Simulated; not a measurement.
# Single-point calculation, with input and output: SiC

SiC (P6₃mc, 8 atoms in the cell), computed with DFT PBE, scalar-relativistic, plane waves, PAW, no spin polarisation.

The structure derives from a Materials Project entry.

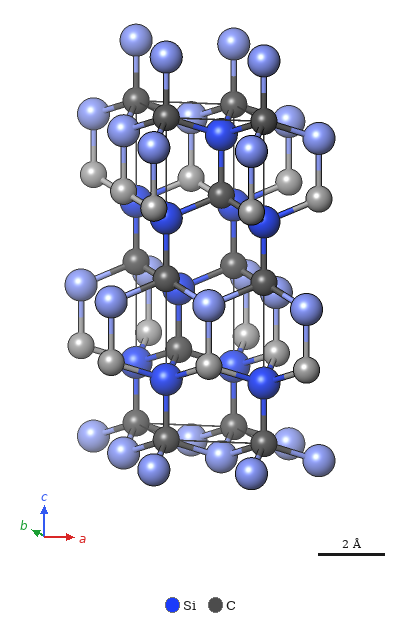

**Figure 1.** The input geometry (ball-and-stick view of the cell of the calculation, seen slightly off an axis; neighbours outside the cell are drawn fainter).

### The input
```yaml
crystal:
  lattice:
    - [3.07569415, 0.0, 0.0]
    - [-1.53784707, 2.66362927, 0.0]
    - [0.0, 0.0, 10.07064648]
  atoms:
    - { symbol: Si, position: [0.66666667, 0.33333333, 0.93784198] }
    - { symbol: Si, position: [0.33333333, 0.66666667, 0.43784198] }
    - { symbol: Si, position: [0.0, 0.0, 0.68789438] }
    - { symbol: Si, position: [0.0, 0.0, 0.18789438] }
    - { symbol: C, position: [0.66666667, 0.33333333, 0.74980259] }
    - { symbol: C, position: [0.33333333, 0.66666667, 0.24980259] }
    - { symbol: C, position: [0.0, 0.0, 0.50046005] }
    - { symbol: C, position: [0.0, 0.0, 0.00046005] }
basis:
  ecutwfc: 420
kpoints:
  mp_grid: { grid: [6, 6, 2] }
hamiltonian:
  xc: pbe
scf:
  occupations: { method: gaussian, width: 0.1 }
output:
  forces: true
  stress: true
  eigenvalues: true
```

Run on 4 threads of AMD EPYC (Zen 5), 192 GiB of memory available, shared host.

Launch command:
```bash
dft run input.yaml --threads 4 --pin off --max-ram 8192MiB --backend cpu --events-out ev --progress --plain --runs-dir out
```

### What the program printed
```
Engine: dft, x86_64-unknown-linux-gnu
Pseudopotentials: kind: paw
Pseudopotential: Si, paw, valence charge 4, recommended cutoff 420 eV (normal), Si.paw
Pseudopotential: C, paw, valence charge 4, recommended cutoff 420 eV (normal), C.paw
Functional definition: PBE
  parameter kappa = 0.804
  parameter beta = 0.06672455060314922
  exchange = pbe_x(kappa = kappa, mu = beta*pi^2/3)
  correlation = pbe_c(beta = beta)
Crystal: 8 atoms, lattice volume = 82.504 Å³
Basis set: ecut = 420 eV, 1605 PW (Γ), exchange–correlation on 48×48×144 points (8 copies of the dense FFT grid, shifted against one another)
Bands: 24, of which v1, the nominal top of the filled ones, is band 16 counted from 1 (15 counted from 0)
Symmetry: 12 space group operations
Space group: P63mc (ITA 186), of the structure as read, at distance tolerance 4.4e-5 Å
k-points: 14 of 72
Non-local potential: Si, projectors of the file, l = 0: 2, l = 1: 2, l = 2: 2
Non-local potential: C, projectors of the file, l = 0: 2, l = 1: 2, l = 2: 1
PAW form: soft (Blöchl's): semilocal exchange-correlation on the pseudo side does not see the compensation charge
PAW one-centre angular grid: Si, 110 points (default); XC on 64 Gauss nodes
PAW one-centre angular grid: C, 110 points (default); XC on 64 Gauss nodes
Initial density: superposition of atomic densities (neutral atoms: chi_scale 0, normalization atom), corrected by the library's trained network
Initial wavefunctions: pseudopotential atomic-orbital guess
Functional: x = pbe(κ = 0.804, μ = 0.2195149727645171), c = pbe(β = 0.06672455060314922)
SCF iter   1: F=—  HF=-3548.606007 eV  |F-HF|=—  |Δ(HF+E_count)|=         —  Δρ=2.49e-3  dr2=5.24e-3  ethr=1.77e-3  ⟨swp⟩=6.1  Hψ=1881  notcnv=0
preconditioner: auto → none  [insulator: Δε(μ)=2.199 eV  Ē_g=11.968 eV  σ=0.100 eV  W_gap=1.00  n_scr=6 (ndim 8)  ℏωp=23.1 eV  f_vac=0.000  D(μ)=0.00/eV (n_scr^D=0)  ε∞_Penn≈4.7]
SCF iter   2: F=—  HF=-3548.605987 eV  |F-HF|=—  |Δ(HF+E_count)|=   2.02e-5  Δρ=7.46e-4  dr2=2.10e-4  ethr=1.64e-5  ⟨swp⟩=2.3  Hψ=639  notcnv=0  defer=2
SCF iter   3: F=—  HF=-3548.606198 eV  |F-HF|=—  |Δ(HF+E_count)|=   2.12e-4  Δρ=3.03e-4  dr2=3.14e-5  ethr=6.57e-7  ⟨swp⟩=2.4  Hψ=532  notcnv=0
automatic band count: iteration 3 solves 22 bands in place of 24: the levels show a gap, and the empty bands left out lie too high to hold charge; the band table lists the bands solved (type scf.n_extra_bands for more)
SCF iter   4: F=—  HF=-3548.606167 eV  |F-HF|=—  |Δ(HF+E_count)|=   3.19e-5  Δρ=5.05e-5  dr2=4.31e-6  ethr=9.80e-8  ⟨swp⟩=2.1  Hψ=518  notcnv=0
SCF iter   5: F=—  HF=-3548.606167 eV  |F-HF|=—  |Δ(HF+E_count)|=   8.13e-9  Δρ=1.62e-5  dr2=1.71e-7  ethr=1.35e-8  ⟨swp⟩=2.0  Hψ=443  notcnv=0
SCF iter   6: F=-3548.606167 eV  HF=-3548.606167 eV  |F-HF|=9.24e-9  |Δ(HF+E_count)|=   2.22e-7  Δρ=3.64e-6  dr2=6.75e-9  ethr=3.13e-10  ⟨swp⟩=7.1  Hψ=1361  notcnv=0
SCF 1 converged in 6 iterations: F = -3548.606167 eV  dr2 = 6.75e-9
  greatest PAW one-centre occupation: 0.646 electrons in one spin orbital (limit 2), on the C atom at site 5 (counted from 0), in its partial waves of l = 0
SCF converged after 6 iterations
Free energy (F): -3548.606167 eV
Harris-Foulkes:  -3548.606167 eV  (|F-HF|=9.24e-9)
Internal energy: -3548.606167 eV  (E = F + TS)
E sigma→0 (E₀):  -3548.606167 eV
Fermi energy:    10.702786 eV
--- Per-component energies (eV) ---
  E_band       = 115.888670
  E_kinetic    = 543.757526
  E_local      = -418.624141  (includes V_loc(G=0)·N_el)
  E_nonlocal   = 207.466825
  E_hartree    = 129.035096
  E_xc         = -422.298961
  E_vxc        = -437.858309  (∫ρ·V_xc dr)
  E_paw        = -2448.421260  (= ΣΔE_a)
  E_vpaw       = -36.923222  (= ΣTr[D̂ρ^β])
  E_aug_tail   = 0.000057  (compensation charges beyond the density's cutoff)
  E_ewald      = -1139.521310
  E_smearing   = -0.000000  (= −TS)
  E_closure    = -0.000000  (closes the sum)
  Σ components = -3548.606167   (vs F -3548.606167, Δ=0.00e0)
--- Forces (eV/Å), atoms counted from 1 ---
  atom   1  Si     0.00000000     0.00000000     0.00038562
  atom   2  Si     0.00000000     0.00000000     0.00038562
  atom   3  Si    -0.00000000    -0.00000000     0.00670418
  atom   4  Si     0.00000000     0.00000000     0.00670418
  atom   5  C      0.00000000     0.00000000    -0.00121422
  atom   6  C     -0.00000000     0.00000000    -0.00121422
  atom   7  C      0.00000000     0.00000000    -0.00588388
  atom   8  C      0.00000000    -0.00000000    -0.00588388
  max |Σ_I F_I| component: 1.66e-5 eV/Å
--- Stress (GPa, compression-positive) ---
        4.025749       0.000000       0.000000
        0.000000       4.025749       0.000000
       -0.000000       0.000000       3.753040
  P = ⅓ Tr σ = 3.9348 GPa (39.348 kbar)
--- Band table (eV; the first three rows and the last of 14) ---
  k-point 0: bands = ["-5.9167", "-4.7368", "-4.6998", "-2.3391", "0.9610", "5.2022", "5.2434", "8.4044", "8.4044", "8.8657", "8.8657", "9.0079", "9.0079", "9.5392", "9.5917", "9.5917", "14.6998", "15.2785", "15.8932", "15.9238", "16.5819", "16.5819"]
  k-point 1: bands = ["-5.6115", "-5.6115", "-3.3600", "-3.3600", "2.4734", "2.4734", "8.0449", "8.0449", "8.5483", "8.5483", "8.5483", "8.5483", "9.3852", "9.3852", "9.3852", "9.3852", "14.9083", "14.9083", "16.3668", "16.3668", "16.6704", "16.6704"]
  k-point 2: bands = ["-5.4359", "-4.2733", "-4.2338", "-1.9397", "1.3956", "5.2189", "5.2856", "6.2957", "7.1558", "7.3048", "7.6721", "8.0620", "8.3657", "8.4272", "9.2060", "9.3454", "14.3729", "15.0598", "15.3370", "16.4075", "16.7456", "17.0469"]
  k-point 13: bands = ["-1.3047", "-1.3047", "-1.2273", "-1.2273", "2.2154", "2.2154", "2.5268", "2.5268", "3.8393", "3.8393", "4.5641", "4.5641", "6.8363", "6.8363", "7.1386", "7.1386", "12.8315", "12.8315", "16.2794", "16.2794", "16.3094", "16.3094"]
```

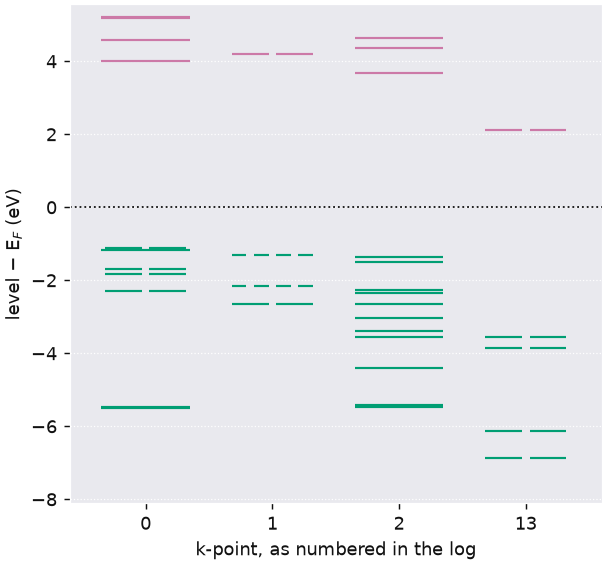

**Figure 2.** Kohn–Sham levels near the Fermi level (dotted) at the few k-points that the log prints; levels within 0.02 eV of each other stand side by side. Among these points the highest filled and lowest empty levels are 3.24 eV apart; the gap on the full mesh, 2.22 eV, has an edge at a point that isn't printed.

### Results in brief

```json
{"quantity": "outcome", "value": "converged"}
{"quantity": "space group (tolerance 0.01 Å)", "value": "P6₃mc (186)"}
{"quantity": "electrons treated", "value": "32"}
{"quantity": "free energy", "value": "−3548.6062 eV"}
{"quantity": "Fermi energy", "value": "10.703 eV"}
{"quantity": "gap on the k-point mesh", "value": "2.22 eV"}
{"quantity": "pressure", "value": "3.93 GPa"}
{"quantity": "largest force (length of the vector)", "value": "0.007 eV/Å"}
{"quantity": "peak memory", "value": "0.37 GiB"}
```

Run time: the PBE single point behind this (8 atoms in its input) took 0.5 s of wall time on 4 threads of AMD EPYC 9R45 (Zen 5). The machine was shared, and the program was a development build.
